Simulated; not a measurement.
C4H5F3: molecular dynamics (part 1 of 4)

- system: C4H5F3
- method: RKS PBE-d4/def2-SVP

The geometry comes from this level: PBE0-D4/def2-TZVP. Figures and captions count atoms from 1; the log counts them from 0 in places.

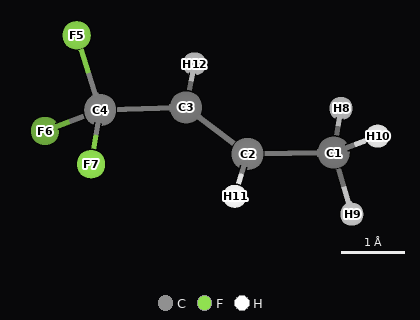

*The structure as given in the input (ball-and-stick view, seen at a tilt; atoms are numbered from 1 in the order of the input).*

Bond lengths as drawn: C–C 1.32 to 1.49 Å, C–F 1.34 Å and C–H 1.09 Å.

Input:
```yaml
crystal:
  periodic: [false, false, false]
  atoms:
    - {symbol: C, position_ang: [-0.235045, -1.958813, -0.037210]}
    - {symbol: C, position_ang: [-0.347227, -0.510330, 0.273488]}
    - {symbol: C, position_ang: [0.378848, 0.439850, -0.294911]}
    - {symbol: C, position_ang: [0.245059, 1.883865, 0.036436]}
    - {symbol: F, position_ang: [1.404409, 2.388535, 0.492560]}
    - {symbol: F, position_ang: [-0.081010, 2.604828, -1.050156]}
    - {symbol: F, position_ang: [-0.684742, 2.127984, 0.965975]}
    - {symbol: H, position_ang: [0.522753, -2.155006, -0.796749]}
    - {symbol: H, position_ang: [-1.193095, -2.350648, -0.391781]}
    - {symbol: H, position_ang: [0.019431, -2.525916, 0.863216]}
    - {symbol: H, position_ang: [-1.080860, -0.223082, 1.022126]}
    - {symbol: H, position_ang: [1.128478, 0.223333, -1.049096]}
basis:
  gaussian: {orbitals: def2-SVP}
hamiltonian: {xc: {name: PBE}, dispersion: d4}
md: {timestep: 0.5 fs, n_steps: 50, ensemble: nvt_nose_hoover, temperature: 1000, initial_velocities: maxwell_boltzmann, seed: 13}
```

Hardware: 4 threads of Arm Neoverse V2, 23 GiB of memory available, shared host.

Command:
```bash
dft run in.yaml --threads 4 --pin off --events-out ev --progress --plain --max-ram 11315MiB
```

The program's output:
```
Functional definition: PBE
  name "PBE"
  cite "Perdew, Burke & Ernzerhof, Phys. Rev. Lett. 77, 3865 (1996) doi:10.1103/PhysRevLett.77.3865"
  parent pbe
  parameter kappa = 0.804
  parameter beta = 0.06672455060314922
  exchange = pbe_x(kappa = kappa, mu = beta*pi^2/3)
  correlation = pbe_c(beta = beta)
1366 factors; their error is unknown
mean field evaluation 1: about -12348.2661 eV, gradient 6.3e1 eV
mean field evaluation 2: about -12338.4625 eV, gradient 8.9e1 eV
mean field evaluation 4: about -12357.3676 eV, gradient 8.0e0 eV
mean field evaluation 8: about -12357.5330 eV, gradient 2.1e-1 eV
mean field evaluation 16: about -12357.4503 eV, gradient 3.0e-4 eV
mean field -12357.45025792 eV, -454.1279207980 hartree, gradient 4.5e-5 eV, S^2 0.000000; 0 other end points of the search recorded, 0 dependent functions left out
the calculation of the forces begins
reference -12357.45028571 eV, -454.1279218192 hartree; 28, 28 occupied and 95, 95 virtual orbitals, 1366 factors
md step     0: t =     0.00 fs  T =  1000.0 K  F+E_penalty+E_count = -12357.66685282 eV  E_kin = 1.292600 eV  conserved = -12356.37425283 eV  (30 SCF iters)
these checks for a lower state are left out or cut short: starts, cluster_reference, orbital_swaps, neighbouring_geometries, increment
1366 factors; their error is unknown
mean field -12357.44908555 eV, -454.1278777140 hartree, gradient 9.9e-6 eV, S^2 0.000000; 0 other end points of the search recorded, 0 dependent functions left out
the calculation of the forces begins
reference -12357.44911334 eV, -454.1278787353 hartree; 28, 28 occupied and 95, 95 virtual orbitals, 1366 factors
md step     1: t =     0.50 fs  T =   999.4 K  F+E_penalty+E_count = -12357.66549604 eV  E_kin = 1.291865 eV  conserved = -12356.37363079 eV  (32 SCF iters, 3 dispersion substeps)
[... from here on the SCF iterations and repeated set-up lines of each step are left out, up to the last step ...]
md step     2: t =     1.00 fs  T =   964.4 K  F+E_penalty+E_count = -12357.61889228 eV  E_kin = 1.246527 eV  conserved = -12356.37236570 eV  (32 SCF iters, 3 dispersion substeps)
md step     3: t =     1.50 fs  T =   908.3 K  F+E_penalty+E_count = -12357.54505829 eV  E_kin = 1.174031 eV  conserved = -12356.37103018 eV  (32 SCF iters, 3 dispersion substeps)
md step     4: t =     2.00 fs  T =   846.3 K  F+E_penalty+E_count = -12357.46398381 eV  E_kin = 1.093991 eV  conserved = -12356.37000340 eV  (32 SCF iters, 3 dispersion substeps)
md step     5: t =     2.50 fs  T =   790.8 K  F+E_penalty+E_count = -12357.39155947 eV  E_kin = 1.022167 eV  conserved = -12356.36941814 eV  (32 SCF iters, 3 dispersion substeps)
md step     6: t =     3.00 fs  T =   748.9 K  F+E_penalty+E_count = -12357.33719516 eV  E_kin = 0.968034 eV  conserved = -12356.36921141 eV  (33 SCF iters, 3 dispersion substeps)
md step     7: t =     3.50 fs  T =   723.6 K  F+E_penalty+E_count = -12357.30445330 eV  E_kin = 0.935294 eV  conserved = -12356.36924494 eV  (33 SCF iters, 3 dispersion substeps)
md step     8: t =     4.00 fs  T =   714.6 K  F+E_penalty+E_count = -12357.29295514 eV  E_kin = 0.923667 eV  conserved = -12356.36942161 eV  (33 SCF iters, 3 dispersion substeps)
md step     9: t =     4.50 fs  T =   719.7 K  F+E_penalty+E_count = -12357.29982867 eV  E_kin = 0.930288 eV  conserved = -12356.36973449 eV  (33 SCF iters, 3 dispersion substeps)
md step    10: t =     5.00 fs  T =   734.9 K  F+E_penalty+E_count = -12357.31993685 eV  E_kin = 0.949968 eV  conserved = -12356.37023664 eV  (33 SCF iters, 3 dispersion substeps)
md step    11: t =     5.50 fs  T =   754.1 K  F+E_penalty+E_count = -12357.34529726 eV  E_kin = 0.974691 eV  conserved = -12356.37096290 eV  (32 SCF iters, 3 dispersion substeps)
md step    12: t =     6.00 fs  T =   768.6 K  F+E_penalty+E_count = -12357.36485620 eV  E_kin = 0.993482 eV  conserved = -12356.37183470 eV  (32 SCF iters, 3 dispersion substeps)
md step    13: t =     6.50 fs  T =   769.0 K  F+E_penalty+E_count = -12357.36603049 eV  E_kin = 0.994029 eV  conserved = -12356.37257756 eV  (32 SCF iters, 3 dispersion substeps)
md step    14: t =     7.00 fs  T =   748.2 K  F+E_penalty+E_count = -12357.33912653 eV  E_kin = 0.967103 eV  conserved = -12356.37272522 eV  (33 SCF iters, 3 dispersion substeps)
md step    15: t =     7.50 fs  T =   706.5 K  F+E_penalty+E_count = -12357.28427497 eV  E_kin = 0.913264 eV  conserved = -12356.37184472 eV  (33 SCF iters, 3 dispersion substeps)
md step    16: t =     8.00 fs  T =   656.2 K  F+E_penalty+E_count = -12357.21721105 eV  E_kin = 0.848157 eV  conserved = -12356.37002501 eV  (33 SCF iters, 3 dispersion substeps)
md step    17: t =     8.50 fs  T =   618.7 K  F+E_penalty+E_count = -12357.16685888 eV  E_kin = 0.799735 eV  conserved = -12356.36823728 eV  (33 SCF iters, 3 dispersion substeps)
md step    18: t =     9.00 fs  T =   614.1 K  F+E_penalty+E_count = -12357.16038645 eV  E_kin = 0.793826 eV  conserved = -12356.36782667 eV  (31 SCF iters, 3 dispersion substeps)
md step    19: t =     9.50 fs  T =   646.7 K  F+E_penalty+E_count = -12357.20378062 eV  E_kin = 0.835976 eV  conserved = -12356.36924258 eV  (33 SCF iters, 3 dispersion substeps)
md step    20: t =    10.00 fs  T =   700.7 K  F+E_penalty+E_count = -12357.27557765 eV  E_kin = 0.905694 eV  conserved = -12356.37152132 eV  (33 SCF iters, 3 dispersion substeps)
md step    21: t =    10.50 fs  T =   749.9 K  F+E_penalty+E_count = -12357.34069185 eV  E_kin = 0.969305 eV  conserved = -12356.37325262 eV  (33 SCF iters, 3 dispersion substeps)
md step    22: t =    11.00 fs  T =   773.3 K  F+E_penalty+E_count = -12357.37119490 eV  E_kin = 0.999593 eV  conserved = -12356.37372011 eV  (33 SCF iters, 3 dispersion substeps)
md step    23: t =    11.50 fs  T =   763.6 K  F+E_penalty+E_count = -12357.35773855 eV  E_kin = 0.987035 eV  conserved = -12356.37308842 eV  (32 SCF iters, 3 dispersion substeps)
md step    24: t =    12.00 fs  T =   726.2 K  F+E_penalty+E_count = -12357.30801742 eV  E_kin = 0.938730 eV  conserved = -12356.37194187 eV  (33 SCF iters, 3 dispersion substeps)
md step    25: t =    12.50 fs  T =   673.4 K  F+E_penalty+E_count = -12357.23839014 eV  E_kin = 0.870476 eV  conserved = -12356.37083477 eV  (33 SCF iters, 3 dispersion substeps)
md step    26: t =    13.00 fs  T =   617.8 K  F+E_penalty+E_count = -12357.16542212 eV  E_kin = 0.798530 eV  conserved = -12356.37007272 eV  (33 SCF iters, 3 dispersion substeps)
md step    27: t =    13.50 fs  T =   568.4 K  F+E_penalty+E_count = -12357.10093466 eV  E_kin = 0.734676 eV  conserved = -12356.36969177 eV  (33 SCF iters, 3 dispersion substeps)
md step    28: t =    14.00 fs  T =   530.1 K  F+E_penalty+E_count = -12357.05109586 eV  E_kin = 0.685214 eV  conserved = -12356.36956437 eV  (33 SCF iters, 3 dispersion substeps)
md step    29: t =    14.50 fs  T =   504.8 K  F+E_penalty+E_count = -12357.01807378 eV  E_kin = 0.652459 eV  conserved = -12356.36954849 eV  (33 SCF iters, 3 dispersion substeps)
md step    30: t =    15.00 fs  T =   492.6 K  F+E_penalty+E_count = -12357.00207096 eV  E_kin = 0.636676 eV  conserved = -12356.36958683 eV  (33 SCF iters, 3 dispersion substeps)
md step    31: t =    15.50 fs  T =   492.8 K  F+E_penalty+E_count = -12357.00221224 eV  E_kin = 0.636953 eV  conserved = -12356.36972268 eV  (33 SCF iters, 3 dispersion substeps)
md step    32: t =    16.00 fs  T =   503.4 K  F+E_penalty+E_count = -12357.01600244 eV  E_kin = 0.650707 eV  conserved = -12356.37004915 eV  (33 SCF iters, 3 dispersion substeps)
md step    33: t =    16.50 fs  T =   520.3 K  F+E_penalty+E_count = -12357.03806458 eV  E_kin = 0.672498 eV  conserved = -12356.37063607 eV  (33 SCF iters, 3 dispersion substeps)
md step    34: t =    17.00 fs  T =   536.3 K  F+E_penalty+E_count = -12357.05928532 eV  E_kin = 0.693247 eV  conserved = -12356.37145056 eV  (32 SCF iters, 3 dispersion substeps)
md step    35: t =    17.50 fs  T =   542.4 K  F+E_penalty+E_count = -12357.06757864 eV  E_kin = 0.701073 eV  conserved = -12356.37228368 eV  (33 SCF iters, 3 dispersion substeps)
md step    36: t =    18.00 fs  T =   529.7 K  F+E_penalty+E_count = -12357.05131146 eV  E_kin = 0.684745 eV  conserved = -12356.37272451 eV  (33 SCF iters, 3 dispersion substeps)
md step    37: t =    18.50 fs  T =   495.0 K  F+E_penalty+E_count = -12357.00554905 eV  E_kin = 0.639791 eV  conserved = -12356.37229483 eV  (32 SCF iters, 3 dispersion substeps)
md step    38: t =    19.00 fs  T =   444.7 K  F+E_penalty+E_count = -12356.93879583 eV  E_kin = 0.574854 eV  conserved = -12356.37084185 eV  (33 SCF iters, 3 dispersion substeps)
md step    39: t =    19.50 fs  T =   396.6 K  F+E_penalty+E_count = -12356.87439956 eV  E_kin = 0.512659 eV  conserved = -12356.36898172 eV  (33 SCF iters, 3 dispersion substeps)
md step    40: t =    20.00 fs  T =   371.6 K  F+E_penalty+E_count = -12356.84075732 eV  E_kin = 0.480373 eV  conserved = -12356.36795140 eV  (32 SCF iters, 3 dispersion substeps)
md step    41: t =    20.50 fs  T =   381.1 K  F+E_penalty+E_count = -12356.85327237 eV  E_kin = 0.492606 eV  conserved = -12356.36856942 eV  (33 SCF iters, 3 dispersion substeps)
md step    42: t =    21.00 fs  T =   418.3 K  F+E_penalty+E_count = -12356.90275023 eV  E_kin = 0.540656 eV  conserved = -12356.37036957 eV  (33 SCF iters, 3 dispersion substeps)
md step    43: t =    21.50 fs  T =   463.1 K  F+E_penalty+E_count = -12356.96196220 eV  E_kin = 0.598581 eV  conserved = -12356.37208434 eV  (33 SCF iters, 3 dispersion substeps)
md step    44: t =    22.00 fs  T =   495.3 K  F+E_penalty+E_count = -12357.00390020 eV  E_kin = 0.640275 eV  conserved = -12356.37281094 eV  (32 SCF iters, 3 dispersion substeps)
md step    45: t =    22.50 fs  T =   505.0 K  F+E_penalty+E_count = -12357.01554276 eV  E_kin = 0.652745 eV  conserved = -12356.37250299 eV  (32 SCF iters, 3 dispersion substeps)
md step    46: t =    23.00 fs  T =   493.6 K  F+E_penalty+E_count = -12356.99944830 eV  E_kin = 0.638037 eV  conserved = -12356.37165277 eV  (32 SCF iters, 3 dispersion substeps)
md step    47: t =    23.50 fs  T =   469.6 K  F+E_penalty+E_count = -12356.96703015 eV  E_kin = 0.607014 eV  conserved = -12356.37079067 eV  (32 SCF iters, 3 dispersion substeps)
md step    48: t =    24.00 fs  T =   442.4 K  F+E_penalty+E_count = -12356.93070683 eV  E_kin = 0.571802 eV  conserved = -12356.37019980 eV  (33 SCF iters, 3 dispersion substeps)
md step    49: t =    24.50 fs  T =   418.8 K  F+E_penalty+E_count = -12356.89938849 eV  E_kin = 0.541299 eV  conserved = -12356.36989299 eV  (33 SCF iters, 3 dispersion substeps)
these checks for a lower state are left out or cut short: starts, cluster_reference, orbital_swaps, neighbouring_geometries, increment
1366 factors; their error is unknown
mean field -12356.66853710 eV, -454.0991930876 hartree, gradient 1.4e-5 eV, S^2 0.000000; 0 other end points of the search recorded, 0 dependent functions left out
the calculation of the forces begins
reference -12356.66856531 eV, -454.0991941245 hartree; 28, 28 occupied and 95, 95 virtual orbitals, 1366 factors
1366 factors; their error is unknown
mean field evaluation 416: about -12356.7562 eV, gradient 3.3e-1 eV
mean field -12356.66853710 eV, -454.0991930876 hartree, gradient 2.9e-5 eV, S^2 0.000000; 1 other end points of the search recorded, 0 dependent functions left out
the calculation of the forces begins
reference -12356.66856531 eV, -454.0991941245 hartree; 28, 28 occupied and 95, 95 virtual orbitals, 1366 factors
md step    50: t =    25.00 fs  T =   402.7 K  F+E_penalty+E_count = -12356.87792760 eV  E_kin = 0.520487 eV  conserved = -12356.36974422 eV  (32 SCF iters, 3 dispersion substeps)
```

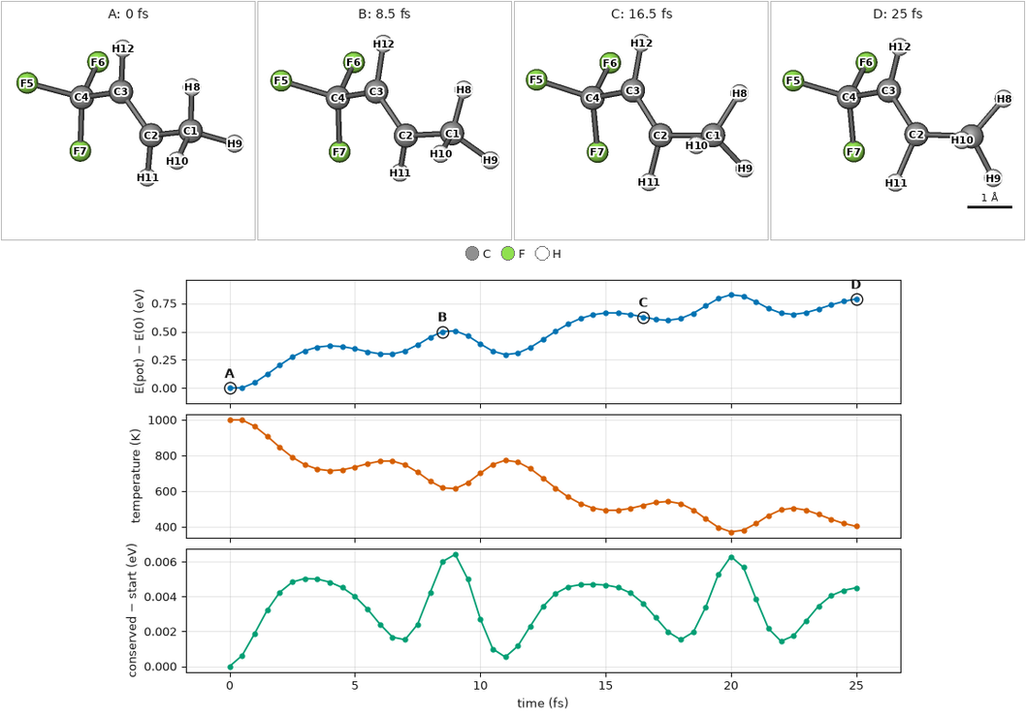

*Frames of the molecular dynamics (ball-and-stick, seen at a tilt) above the curves, on which the letters mark them.*

The trajectory kept here has 51 frames over 25 fs. The temperature starts at 1000 K, ranges from 372 to 1000 K and averages 489 K over the second half. The potential energy ends 0.789 eV above its first value. The conserved quantity stays within 0.0064 eV. After an unweighted best fit of the last frame on the first, the root-mean-square displacement is 0.40 Å, and H8 has moved furthest (0.68 Å).

```
Total energy: -12356.87795582 eV, -454.1068890836 hartree
Atom 0 at    -0.450138    -2.065795    -0.094196 Å, force     0.866651     0.411049    -0.522341 eV/Å
Atom 1 at    -0.126072    -0.619574     0.350147 Å, force    -1.036630     0.013048     2.660676 eV/Å
Atom 2 at     0.493575     0.418206    -0.268392 Å, force    -1.108255     0.523735     0.676778 eV/Å
Atom 3 at     0.273106     1.948193     0.057673 Å, force     0.309911    -1.921991     0.048159 eV/Å
Atom 4 at     1.432994     2.520866     0.512490 Å, force    -0.943698    -0.146913     0.484862 eV/Å
Atom 5 at    -0.054227     2.627717    -1.040831 Å, force     0.057717     0.100392    -0.893092 eV/Å
Atom 6 at    -0.806378     2.114213     0.884751 Å, force     1.226433     0.026337     0.414439 eV/Å
Atom 7 at    -0.491864    -2.236208    -1.235867 Å, force     0.127047     0.341286     1.341058 eV/Å
Atom 8 at    -1.425610    -2.327317     0.361532 Å, force    -0.158064     0.079656    -0.264797 eV/Å
Atom 9 at     0.241043    -2.835598     0.356446 Å, force    -0.059950     0.450974    -0.271256 eV/Å
Atom 10 at    -0.528281    -0.427222     1.491132 Å, force     0.491846    -0.110511    -2.677403 eV/Å
Atom 11 at     1.076930     0.196915    -1.149496 Å, force     0.226992     0.232938    -0.997085 eV/Å
Dipole moment:    -0.031220    -0.542502    -0.040773 e Å
```

Trajectory as extended XYZ (Å, eV, eV/Å), 51 frames, from step=0 to step=50:
```
12
Properties=species:S:1:pos:R:3:forces:R:3 step=0 time_fs=0.0 energy=-12357.66685 temperature=1000.0
C    -0.2350   -1.9588   -0.0372   -0.0250   0.2932   0.0651
C    -0.3472   -0.5103    0.2735   -0.2393  -0.7850   0.1214
C     0.3788    0.4399   -0.2949    0.2497   0.7127  -0.1415
C     0.2451    1.8839    0.0364    0.0698  -0.1614  -0.0900
F     1.4044    2.3885    0.4926    0.6924   0.2047   0.2492
F    -0.0810    2.6048   -1.0502   -0.1855   0.3326  -0.6623
F    -0.6847    2.1280    0.9660   -0.5917   0.0496   0.5770
H     0.5228   -2.1550   -0.7967    0.3852  -0.1300  -0.3903
H    -1.1931   -2.3506   -0.3918   -0.4822  -0.2412  -0.1672
H     0.0194   -2.5259    0.8632    0.1108  -0.3268   0.4465
H    -1.0809   -0.2231    1.0221   -0.4086   0.1807   0.4197
H     1.1285    0.2233   -1.0491    0.4243  -0.1292  -0.4275
12
Properties=species:S:1:pos:R:3:forces:R:3 step=1 time_fs=0.5 energy=-12357.66550 temperature=999.4
C    -0.2414   -1.9603   -0.0379    0.4318   0.0325  -0.1596
C    -0.3382   -0.5153    0.2736   -1.0611  -0.3926   0.9045
C     0.3816    0.4399   -0.2931    0.0015   0.7339   0.0919
C     0.2474    1.8801    0.0376   -0.0507   0.1669  -0.0419
F     1.4077    2.3926    0.4922    0.5466   0.1115   0.2355
F    -0.0813    2.6065   -1.0493   -0.1273   0.2125  -0.5967
F    -0.6902    2.1286    0.9635   -0.4292  -0.0032   0.5223
H     0.5163   -2.1552   -0.8199    0.0003  -0.0872  -0.0408
H    -1.2053   -2.3556   -0.3668   -0.5301  -0.2066  -0.2517
H     0.0216   -2.5446    0.8549    0.1421  -0.1836   0.3435
H    -1.0948   -0.2085    1.0379    0.3038  -0.1409  -0.2510
H     1.1129    0.2341   -1.0502    0.7722  -0.2430  -0.7560
12
Properties=species:S:1:pos:R:3:forces:R:3 step=2 time_fs=1.0 energy=-12357.61889 temperature=964.4
C    -0.2477   -1.9617   -0.0386    0.7989  -0.2637  -0.3597
C    -0.3294   -0.5203    0.2738   -1.7209  -0.0304   1.5232
C     0.3844    0.4402   -0.2912   -0.1997   0.7108   0.2856
C     0.2498    1.8763    0.0388   -0.1685   0.5003   0.0071
F     1.4111    2.3966    0.4919    0.4011   0.0185   0.2211
F    -0.0816    2.6082   -1.0485   -0.0693   0.0935  -0.5305
F    -0.6958    2.1292    0.9611   -0.2670  -0.0562   0.4675
H     0.5099   -2.1556   -0.8432   -0.3497  -0.0504   0.2915
H    -1.2188   -2.3611   -0.3425   -0.5149  -0.1478  -0.3111
H     0.0241   -2.5638    0.8474    0.1594  -0.0208   0.2114
H    -1.1081   -0.1943    1.0531    0.8784  -0.4198  -0.7745
H     1.0991    0.2443   -1.0531    1.0522  -0.3341  -1.0316
12
Properties=species:S:1:pos:R:3:forces:R:3 step=3 time_fs=1.5 energy=-12357.54506 temperature=908.3
C    -0.2538   -1.9632   -0.0394    1.0537  -0.5777  -0.5231
C    -0.3209   -0.5253    0.2744   -2.2149   0.2926   1.9770
C     0.3871    0.4406   -0.2893   -0.3144   0.6342   0.3926
C     0.2521    1.8726    0.0400   -0.2811   0.8336   0.0546
F     1.4145    2.4007    0.4916    0.2568  -0.0732   0.2064
F    -0.0820    2.6099   -1.0478   -0.0123  -0.0226  -0.4647
F    -0.7013    2.1297    0.9588   -0.1075  -0.1088   0.4144
H     0.5027   -2.1562   -0.8658   -0.6439  -0.0228   0.5828
H    -1.2335   -2.3669   -0.3189   -0.4365  -0.0659  -0.3481
H     0.0269   -2.5830    0.8404    0.1647   0.1511   0.0659
H    -1.1192   -0.1811    1.0665    1.3107  -0.6479  -1.1510
H     1.0879    0.2537   -1.0585    1.2247  -0.3925  -1.2069
12
Properties=species:S:1:pos:R:3:forces:R:3 step=4 time_fs=2.0 energy=-12357.46398 temperature=846.3
C    -0.2598   -1.9648   -0.0403    1.1931  -0.8909  -0.6453
C    -0.3129   -0.5302    0.2753   -2.5606   0.5757   2.2854
C     0.3898    0.4411   -0.2873   -0.3178   0.5013   0.3770
C     0.2544    1.8692    0.0412   -0.3857   1.1610   0.0980
F     1.4180    2.4047    0.4913    0.1149  -0.1624   0.1923
F    -0.0823    2.6116   -1.0472    0.0431  -0.1342  -0.4002
F    -0.7069    2.1303    0.9565    0.0472  -0.1603   0.3646
H     0.4939   -2.1568   -0.8869   -0.8733  -0.0059   0.8195
H    -1.2493   -2.3729   -0.2961   -0.3033   0.0347  -0.3679
H     0.0302   -2.6019    0.8336    0.1608   0.3209  -0.0782
H    -1.1272   -0.1695    1.0771    1.6157  -0.8265  -1.3995
H     1.0795    0.2622   -1.0668    1.2659  -0.4135  -1.2456
12
Properties=species:S:1:pos:R:3:forces:R:3 step=5 time_fs=2.5 energy=-12357.39156 temperature=790.8
C    -0.2654   -1.9665   -0.0413    1.2281  -1.1844  -0.7260
C    -0.3054   -0.5350    0.2768   -2.7804   0.8218   2.4715
C     0.3924    0.4417   -0.2852   -0.2082   0.3175   0.2269
C     0.2565    1.8659    0.0424   -0.4805   1.4764   0.1348
F     1.4214    2.4087    0.4911   -0.0236  -0.2478   0.1791
F    -0.0826    2.6133   -1.0466    0.0962  -0.2400  -0.3377
F    -0.7125    2.1309    0.9542    0.1956  -0.2101   0.3192
H     0.4830   -2.1574   -0.9061   -1.0366   0.0006   0.9956
H    -1.2658   -2.3787   -0.2742   -0.1302   0.1467  -0.3765
H     0.0338   -2.6199    0.8265    0.1510   0.4787  -0.2087
H    -1.1313   -0.1598    1.0843    1.8134  -0.9605  -1.5425
H     1.0742    0.2696   -1.0780    1.1752  -0.3989  -1.1356
```

Run time: the run behind this (12 atoms in its input) needed 60 s on 4 threads of Arm Neoverse V2. The machine was shared, and the program was a development build.
